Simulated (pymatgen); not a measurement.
# What a change of the lattice constants does to the lines of Sr₂CuMoO₆

Sr₂CuMoO₆ (space group I4/m, No. 87), a = 5.467 Å and c = 8.570 Å (computed by DFT). Kinematic patterns for X-rays of 1 Å, computed for this cell and for copies with all axes scaled by −2.0 % and +0.5 %.

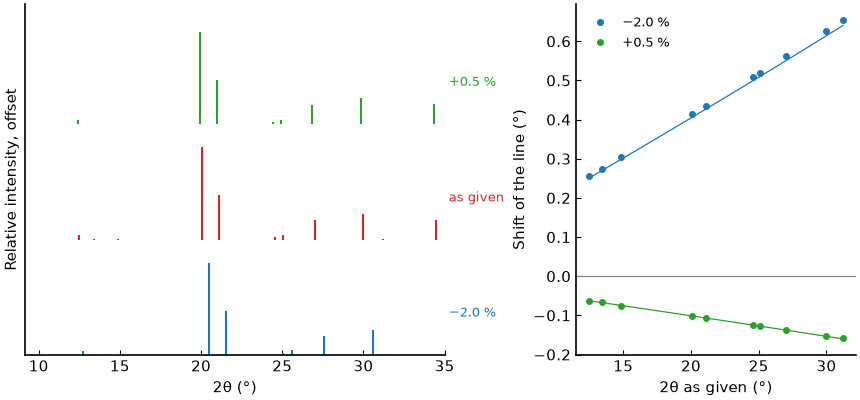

When every axis shrinks by 2.0 %, (101) at 12.46° moves by 0.26° and (123) at 31.23° by 0.65°. Differentiating Bragg's law gives Δ(2θ) = −2 tan θ · Δd/d (the curves on the right), so the same strain shifts lines at high angles most. That's why lattice constants are best taken from them. Whether Sr₂CuMoO₆ takes this structure at room conditions isn't tested here.

Wall times of the underlying runs (pymatgen, X-ray powder pattern, Sr2CuMoO6): 3 runs, 2.7 to 3.1 s each, on 1 thread of Arm Neoverse N1, shared host.
